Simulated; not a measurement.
## Geometry relaxation of Al₂O₃ (part 1 of 2)

The run: geometry relaxation of Al₂O₃ (P1, 20 atoms in the cell). Method and program: DFT PBEsol, scalar-relativistic, plane waves, PAW, no spin polarisation.

The structure derives from a Materials Project entry. It belongs to a series of runs on one base structure; here: the perfect supercell shaken and relaxed. Figures and captions count atoms from 1; the log counts them from 0 in places.

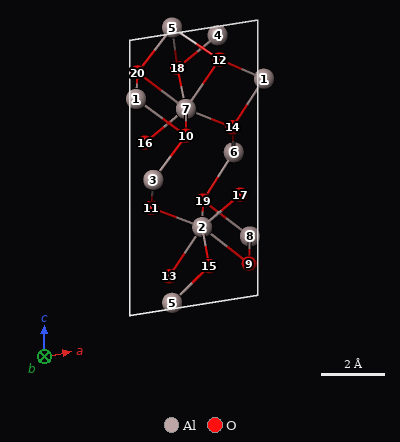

**Figure 1.** The structure as given in the input (ball-and-stick view of the cell of the calculation, set on other vectors, along the b axis; atoms are numbered from 1 in the order of the input). An atom can appear more than once, as a periodic image.

**Input file**
```yaml
crystal:
  lattice:
    - [2.3869305998, 4.134285073, 0.0]
    - [-2.3869305998, 4.134285073, 0.0]
    - [0.0, 2.7561900487, 8.6765701696]
  atoms:
    - { symbol: Al, position: [0.9502154601, 0.9324376159, 0.21658399] }
    - { symbol: Al, position: [0.4330968423, 0.4308742149, 0.7202335293] }
    - { symbol: Al, position: [0.8150940983, 0.8337910828, 0.5202808685] }
    - { symbol: Al, position: [0.3126186825, 0.313868186, 0.0318843885] }
    - { symbol: Al, position: [0.667852572, 0.6823623756, 0.9778505413] }
    - { symbol: Al, position: [0.186506117, 0.1773871406, 0.4664778726] }
    - { symbol: Al, position: [0.5606580452, 0.5858024745, 0.2814810021] }
    - { symbol: Al, position: [0.0596457579, 0.07172312, 0.7813892339] }
    - { symbol: O, position: [0.0672990928, 0.6723454428, 0.8799677934] }
    - { symbol: O, position: [0.5588378212, 0.1984498757, 0.3791895328] }
    - { symbol: O, position: [0.8313752136, 0.1210736259, 0.6207883594] }
    - { symbol: O, position: [0.296920918, 0.642274218, 0.1215800768] }
    - { symbol: O, position: [0.6902790264, 0.3598969845, 0.8804677383] }
    - { symbol: O, position: [0.1956178751, 0.8719224887, 0.3755083435] }
    - { symbol: O, position: [0.3773058299, 0.0855559689, 0.8662853324] }
    - { symbol: O, position: [0.8790698581, 0.5595087286, 0.3806088498] }
    - { symbol: O, position: [0.1355831038, 0.4293229789, 0.6244344262] }
    - { symbol: O, position: [0.6258966228, 0.9104832896, 0.1281998711] }
    - { symbol: O, position: [0.4260125271, 0.8253771374, 0.624346481] }
    - { symbol: O, position: [0.9374056307, 0.3031324348, 0.1213831845] }
basis:
  ecutwfc: 420
  xc_grid: 2
kpoints:
  mp_grid: { grid: [3, 3, 3], shift: [0.0, 0.0, 0.0] }
hamiltonian:
  xc: pbesol
scf:
  occupations: { method: gaussian, width: 0.02 }
output:
  forces: true
  stress: false
  eigenvalues: true
relax:
  adjacent_minimum: "off"
  f_tol: 0.03
  max_steps: 25
```

Run as:
```bash
dft run input.yaml --threads 8 --pin off --max-ram 16384MiB --backend cpu --events-out ev --progress --plain --runs-dir out
```

**The program's output**
```
Engine: dft, aarch64-unknown-linux-gnu
Pseudopotentials: kind: paw
Pseudopotential: Al, paw, valence charge 3, recommended cutoff 420 eV (normal), Al.paw
Pseudopotential: O, paw, valence charge 6, recommended cutoff 420 eV (normal), O.paw
Functional definition: PBEsol
  exchange = pbesol_x
  correlation = pbesol_c
Crystal: 20 atoms, lattice volume = 171.245 Å³
Basis set: ecut = 420 eV, 3317 PW (Γ), exchange–correlation on 64×64×128 points (8 copies of the dense FFT grid, shifted against one another)
Bands: 68, of which v1, the nominal top of the filled ones, is band 48 counted from 1 (47 counted from 0)
Symmetry: 1 space group operations
Space group: P1 (ITA 1), of the structure as read, at distance tolerance 5.6e-5 Å
k-points: 14 of 27 (time reversal used)
Non-local potential: Al, projectors of the file, l = 0: 2, l = 1: 2, l = 2: 1
Non-local potential: O, projectors of the file, l = 0: 2, l = 1: 2, l = 2: 1
PAW form: soft (Blöchl's): semilocal exchange-correlation on the pseudo side does not see the compensation charge
PAW frozen core: Al, regenerated for the run's functional, and the local potential with it (the file was generated under x = pbe(κ = 0.804, μ = 0.2195149727645171), c = pbe(β = 0.06672455060314922))
PAW frozen core: O, regenerated for the run's functional, and the local potential with it (the file was generated under x = pbe(κ = 0.804, μ = 0.2195149727645171), c = pbe(β = 0.06672455060314922))
PAW one-centre angular grid: Al, 110 points (default); XC on 64 Gauss nodes
PAW one-centre angular grid: O, 110 points (default); XC on 64 Gauss nodes
Initial density: superposition of atomic densities (neutral atoms: chi_scale 0, normalization atom), corrected by the library's trained network
Initial wavefunctions: pseudopotential atomic-orbital guess
Functional: x = pbesol(κ = 0.804, μ = 0.12345679012345678), c = pbesol(β = 0.046)
SCF iter   1: F=—  HF=-10956.633244 eV  |F-HF|=—  |Δ(HF+E_count)|=         —  Δρ=1.58e-2  dr2=3.24e-1  ethr=1.77e-3  ⟨swp⟩=7.1  Hψ=4649  notcnv=0  defer=89
preconditioner: auto → Resta (q_TF=auto, 2.477 Å⁻¹)  ε∞=3.6  [insulator: Δε(μ)=5.292 eV  Ē_g=17.140 eV  σ=0.020 eV  W_gap=1.00  n_scr=42 (ndim 8)  ℏωp=27.8 eV  f_vac=0.000  D(μ)=0.00/eV (n_scr^D=0)  ε∞_Penn≈3.6]
SCF iter   2: F=—  HF=-10956.533032 eV  |F-HF|=—  |Δ(HF+E_count)|=   1.00e-1  Δρ=2.04e-3  dr2=3.57e-3  ethr=3.37e-4  ⟨swp⟩=2.0  Hψ=1599  notcnv=0  defer=199
SCF iter   3: F=—  HF=-10956.533764 eV  |F-HF|=—  |Δ(HF+E_count)|=   7.32e-4  Δρ=1.12e-3  dr2=1.13e-3  ethr=3.72e-6  ⟨swp⟩=2.7  Hψ=1430  notcnv=0  defer=199
SCF iter   4: F=—  HF=-10956.533927 eV  |F-HF|=—  |Δ(HF+E_count)|=   1.63e-4  Δρ=2.67e-4  dr2=8.87e-5  ethr=1.17e-6  ⟨swp⟩=2.0  Hψ=1396  notcnv=0  defer=199
iter 5 did not close the SCF: its close was put off for the readings that it lacked (scf_convergence_deferred on its scf_iter line)
SCF iter   5: F=-10956.533910 eV  HF=-10956.533908 eV  |F-HF|=2.44e-6  |Δ(HF+E_count)|=   1.87e-5  Δρ=5.90e-5  dr2=4.60e-6  ethr=9.24e-8  ⟨swp⟩=2.2  Hψ=1344  notcnv=0  defer=199
SCF iter   6: F=-10956.533911 eV  HF=-10956.533911 eV  |F-HF|=2.52e-7  |Δ(HF+E_count)|=   3.24e-6  Δρ=2.09e-5  dr2=5.89e-7  ethr=4.79e-9  ⟨swp⟩=13.2  Hψ=5497  notcnv=0
SCF 1 converged in 6 iterations: F = -10956.533911 eV  dr2 = 5.89e-7
  greatest PAW one-centre occupation: 0.861 electrons in one spin orbital (limit 2), on the O atom at site 19 (counted from 0), in its partial waves of l = 0
relax step   1: F+E_penalty+E_count = -10956.53391103 eV  Δ(F+E_penalty+E_count) = +0.000e0 eV  max|allowed force component| = 2.352e0 eV/Å  Δτ_max = 0.0000 Å  (6 SCF iters, dr2 threshold 2.25e-5 eV, accepted)
Initial density: handed on by an earlier stage of this run
Initial wavefunctions: those handed on with the density
iter 1 solved again at ethr=9.12e-5 eV; its pass at ethr=3.10e-3 eV (dr2=8.76e-2 eV) is discarded
SCF iter   1: F=—  HF=-10957.286650 eV  |F-HF|=—  |Δ(HF+E_count)|=         —  Δρ=6.50e-3  dr2=8.78e-2  ethr=9.12e-5  ⟨swp⟩=1.9  Hψ=3226  notcnv=0  defer=197
preconditioner: auto → Resta (q_TF=auto, 2.477 Å⁻¹)  ε∞=3.6  [insulator: Δε(μ)=5.775 eV  Ē_g=17.323 eV  σ=0.020 eV  W_gap=1.00  n_scr=42 (ndim 8)  ℏωp=27.8 eV  f_vac=0.000  D(μ)=0.00/eV (n_scr^D=0)  ε∞_Penn≈3.6]
SCF iter   2: F=—  HF=-10957.262682 eV  |F-HF|=—  |Δ(HF+E_count)|=   2.40e-2  Δρ=3.29e-3  dr2=2.50e-2  ethr=9.12e-5  ⟨swp⟩=3.9  Hψ=1382  notcnv=0  defer=197
SCF iter   3: F=—  HF=-10957.254285 eV  |F-HF|=—  |Δ(HF+E_count)|=   8.40e-3  Δρ=1.33e-3  dr2=2.32e-3  ethr=2.60e-5  ⟨swp⟩=3.0  Hψ=1596  notcnv=0  defer=197
SCF iter   4: F=—  HF=-10957.253684 eV  |F-HF|=—  |Δ(HF+E_count)|=   6.01e-4  Δρ=3.30e-4  dr2=1.84e-4  ethr=2.42e-6  ⟨swp⟩=2.1  Hψ=1342  notcnv=0  defer=197
SCF iter   5: F=-10957.253637 eV  HF=-10957.253640 eV  |F-HF|=2.96e-6  |Δ(HF+E_count)|=   4.43e-5  Δρ=6.34e-5  dr2=7.72e-6  ethr=1.04e-7  ⟨swp⟩=13.9  Hψ=5716  notcnv=0
SCF 2 converged in 5 iterations: F = -10957.253637 eV  dr2 = 7.72e-6
  greatest PAW one-centre occupation: 0.859 electrons in one spin orbital (limit 2), on the O atom at site 19 (counted from 0), in its partial waves of l = 0
relax step   2: F+E_penalty+E_count = -10957.25363705 eV  Δ(F+E_penalty+E_count) = -7.197e-1 eV  max|allowed force component| = 1.753e0 eV/Å  Δτ_max = 0.0618 Å  (5 SCF iters, dr2 threshold 1.00e-4 eV, accepted)
SCF iter   1: F=—  HF=-10957.762884 eV  |F-HF|=—  |Δ(HF+E_count)|=         —  Δρ=9.78e-3  dr2=1.82e-1  ethr=1.59e-3  ⟨swp⟩=4.2  Hψ=2401  notcnv=0  defer=209
preconditioner: auto → Resta (q_TF=auto, 2.477 Å⁻¹)  ε∞=3.6  [insulator: Δε(μ)=6.026 eV  Ē_g=17.365 eV  σ=0.020 eV  W_gap=1.00  n_scr=42 (ndim 8)  ℏωp=27.8 eV  f_vac=0.000  D(μ)=0.00/eV (n_scr^D=0)  ε∞_Penn≈3.6]
SCF iter   2: F=—  HF=-10957.708720 eV  |F-HF|=—  |Δ(HF+E_count)|=   5.42e-2  Δρ=4.78e-3  dr2=4.44e-2  ethr=1.89e-4  ⟨swp⟩=2.8  Hψ=1493  notcnv=0  defer=209
SCF iter   3: F=—  HF=-10957.694807 eV  |F-HF|=—  |Δ(HF+E_count)|=   1.39e-2  Δρ=2.04e-3  dr2=5.16e-3  ethr=4.63e-5  ⟨swp⟩=2.9  Hψ=1411  notcnv=0  defer=209
SCF iter   4: F=—  HF=-10957.693491 eV  |F-HF|=—  |Δ(HF+E_count)|=   1.32e-3  Δρ=4.66e-4  dr2=2.41e-4  ethr=5.38e-6  ⟨swp⟩=2.2  Hψ=1418  notcnv=0  defer=209
SCF iter   5: F=-10957.693446 eV  HF=-10957.693454 eV  |F-HF|=8.11e-6  |Δ(HF+E_count)|=   3.67e-5  Δρ=9.62e-5  dr2=1.26e-5  ethr=1.04e-7  ⟨swp⟩=14.1  Hψ=6110  notcnv=0
SCF 3 converged in 5 iterations: F = -10957.693446 eV  dr2 = 1.26e-5
  greatest PAW one-centre occupation: 0.857 electrons in one spin orbital (limit 2), on the O atom at site 15 (counted from 0), in its partial waves of l = 0
relax step   3: F+E_penalty+E_count = -10957.69344597 eV  Δ(F+E_penalty+E_count) = -4.398e-1 eV  max|allowed force component| = 3.093e-2 eV/Å  Δτ_max = 0.1091 Å  (5 SCF iters, dr2 threshold 1.00e-4 eV, accepted)
iter 1 solved again at ethr=1.31e-8 eV; its pass at ethr=3.10e-3 eV (dr2=1.26e-5 eV) is discarded
SCF iter   1: F=—  HF=-10957.693346 eV  |F-HF|=—  |Δ(HF+E_count)|=         —  Δρ=9.62e-5  dr2=1.26e-5  ethr=1.31e-8  ⟨swp⟩=1.0  Hψ=2324  notcnv=0
preconditioner: auto → Resta (q_TF=auto, 2.477 Å⁻¹)  ε∞=3.6  [insulator: Δε(μ)=6.029 eV  Ē_g=17.363 eV  σ=0.020 eV  W_gap=1.00  n_scr=42 (ndim 8)  ℏωp=27.8 eV  f_vac=0.000  D(μ)=0.00/eV (n_scr^D=0)  ε∞_Penn≈3.6]
SCF iter   2: F=—  HF=-10957.693452 eV  |F-HF|=—  |Δ(HF+E_count)|=   1.06e-4  Δρ=3.58e-5  dr2=2.16e-6  ethr=1.31e-8  ⟨swp⟩=2.2  Hψ=1244  notcnv=0
SCF iter   3: F=—  HF=-10957.693452 eV  |F-HF|=—  |Δ(HF+E_count)|=   3.91e-8  Δρ=2.01e-5  dr2=7.88e-7  ethr=2.25e-9  ⟨swp⟩=1.4  Hψ=954  notcnv=0
SCF iter   4: F=-10957.693452 eV  HF=-10957.693452 eV  |F-HF|=2.58e-8  |Δ(HF+E_count)|=   1.94e-9  Δρ=5.19e-6  dr2=3.22e-8  ethr=1.04e-10  ⟨swp⟩=5.8  Hψ=4074  notcnv=0
SCF 4 converged in 4 iterations: F = -10957.693452 eV  dr2 = 3.22e-8
relax step   4: F+E_penalty+E_count = -10957.69345172 eV  Δ(F+E_penalty+E_count) = -5.750e-6 eV  max|allowed force component| = 3.116e-2 eV/Å  Δτ_max = 0.0000 Å  (4 SCF iters, accepted)
SCF iter   1: F=—  HF=-10957.693454 eV  |F-HF|=—  |Δ(HF+E_count)|=         —  Δρ=2.53e-4  dr2=9.36e-5  ethr=2.02e-6  ⟨swp⟩=2.0  Hψ=1958  notcnv=0  defer=209
preconditioner: auto → Resta (q_TF=auto, 2.477 Å⁻¹)  ε∞=3.6  [insulator: Δε(μ)=6.030 eV  Ē_g=17.363 eV  σ=0.020 eV  W_gap=1.00  n_scr=42 (ndim 8)  ℏωp=27.8 eV  f_vac=0.000  D(μ)=0.00/eV (n_scr^D=0)  ε∞_Penn≈3.6]
SCF iter   2: F=—  HF=-10957.693758 eV  |F-HF|=—  |Δ(HF+E_count)|=   3.04e-4  Δρ=1.33e-4  dr2=2.52e-5  ethr=9.75e-8  ⟨swp⟩=1.0  Hψ=1106  notcnv=0  defer=209
SCF iter   3: F=—  HF=-10957.693751 eV  |F-HF|=—  |Δ(HF+E_count)|=   7.14e-6  Δρ=4.13e-5  dr2=1.98e-6  ethr=2.63e-8  ⟨swp⟩=2.0  Hψ=1247  notcnv=0  defer=209
SCF iter   4: F=—  HF=-10957.693750 eV  |F-HF|=—  |Δ(HF+E_count)|=   4.77e-7  Δρ=1.09e-5  dr2=1.16e-7  ethr=2.07e-9  ⟨swp⟩=2.1  Hψ=1308  notcnv=0  defer=209
SCF iter   5: F=-10957.693750 eV  HF=-10957.693750 eV  |F-HF|=3.91e-9  |Δ(HF+E_count)|=  3.42e-10  Δρ=2.34e-6  dr2=7.70e-9  ethr=1.04e-10  ⟨swp⟩=11.2  Hψ=4313  notcnv=0
SCF 5 converged in 5 iterations: F = -10957.693750 eV  dr2 = 7.70e-9
relax step   5: F+E_penalty+E_count = -10957.69375043 eV  Δ(F+E_penalty+E_count) = -2.987e-4 eV  max|allowed force component| = 1.280e-3 eV/Å  Δτ_max = 0.0031 Å  (5 SCF iters, accepted)
```

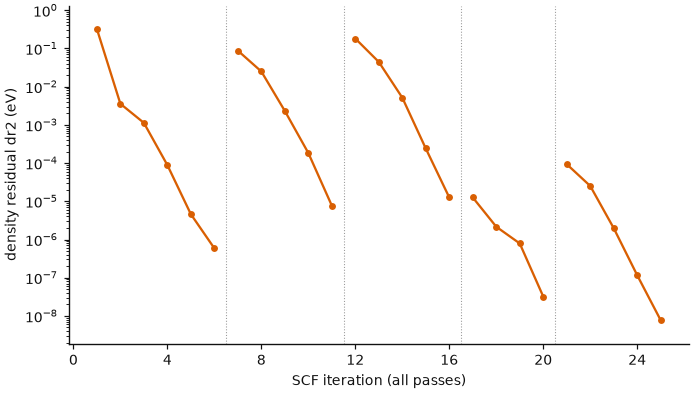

**Figure 2.** Convergence of the self-consistent field: density residual dr2 against the SCF iteration. The dotted lines part the SCF passes of the relaxation: geometry steps, rejected trials and re-solves on a re-selected basis. The 5 passes take 4 to 6 iterations each, 25 in all.

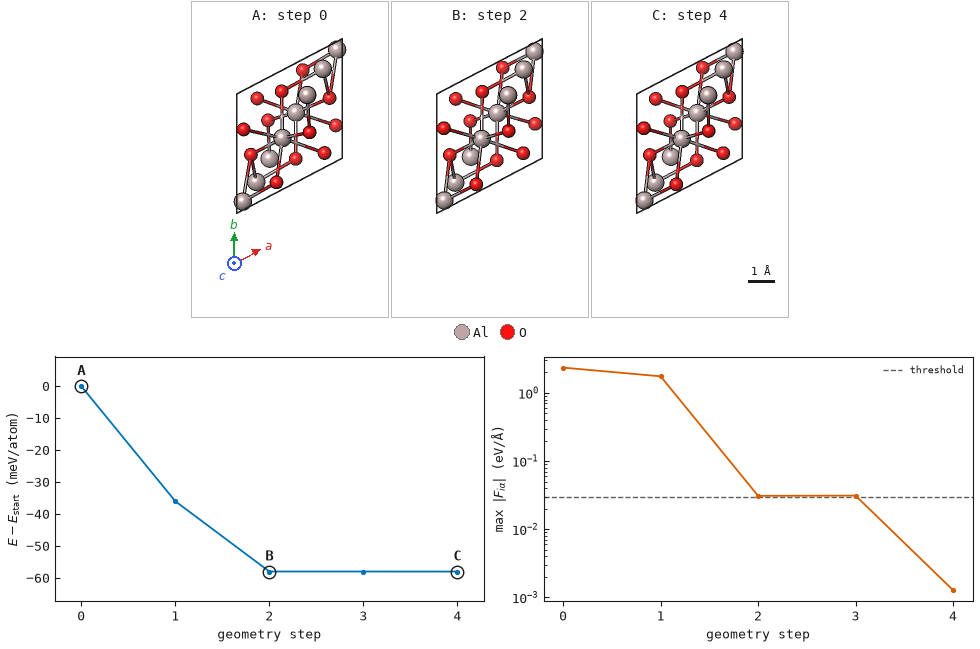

**Figure 3.** Frames of the relaxation (ball-and-stick view of the cell of the calculation, along the c axis) above the curves, on which the letters mark them (the first geometry is step 0 here and step 1 in the log).

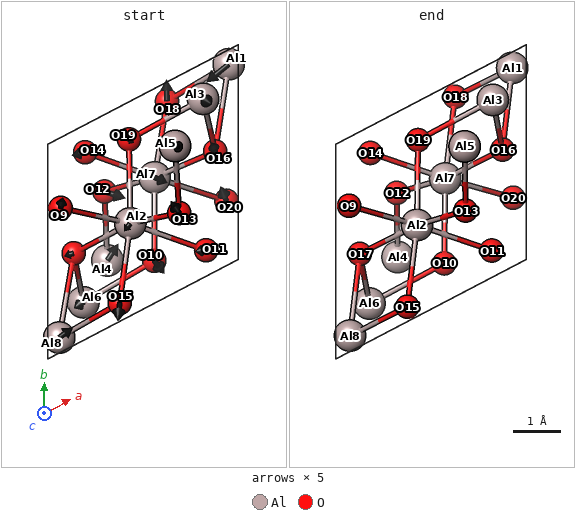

**Figure 4.** Before (left) and after (right) the relaxation, at one scale (ball-and-stick view of the cell of the calculation, along the c axis). The black arrows give the displacements, magnified 5 times. The largest move is that of Al1, 0.13 Å. By element the largest moves are Al 0.13 Å, O 0.10 Å. The cell stays as it was. Among the contacts that change: Al1–O10 2.111 → 1.974 Å, Al1–O12 1.729 → 1.861 Å, Al7–O20 2.100 → 1.974 Å, Al1–O18 1.979 → 1.861 Å. Among the angles that change: O12–Al4–O15 156.7° → 164.2°, O10–Al3–O16 86.7° → 79.7°, O15–Al5–O20 171.0° → 164.2°. The space group (tolerance 0.01 Å) goes from P1 (No. 1) to R-3c (No. 167). The energy falls by 58.0 meV per atom in 4 geometry steps. Largest force component: 2.4 eV/Å at the start, 0.0013 eV/Å at the end. (Atoms are counted from 1 in the order of the input.)

```
SCF converged after 5 iterations
Free energy (F): -10957.693750 eV
Harris-Foulkes:  -10957.693750 eV  (|F-HF|=3.91e-9)
Internal energy: -10957.693750 eV  (E = F + TS)
E sigma→0 (E₀):  -10957.693750 eV
Fermi energy:    10.555327 eV
--- Per-component energies (eV) ---
  E_band       = 116.039571
  E_kinetic    = 2356.293775
  E_local      = -3957.609776  (includes V_loc(G=0)·N_el)
  E_nonlocal   = 653.010089
  E_hartree    = 1457.833754
  E_xc         = -1211.644136
  E_vxc        = -1385.181265  (∫ρ·V_xc dr)
  E_paw        = -5473.624206  (= ΣΔE_a)
  E_vpaw       = -466.173422  (= ΣTr[D̂ρ^β])
  E_aug_tail   = 0.030294  (compensation charges beyond the density's cutoff)
  E_ewald      = -4782.560112
  E_core_change = 0.576567  (= ΣΔE_core)
  E_smearing   = -0.000000  (= −TS)
  E_closure    = 0.000000  (closes the sum)
  Σ components = -10957.693750   (vs F -10957.693750, Δ=0.00e0)
```

Cost: the PBEsol relaxation behind this (20 atoms in its input) took 11 s of wall time on 8 threads of Arm Neoverse V2, with a peak memory of 0.76 GiB. The host was shared, and the program was a development build.
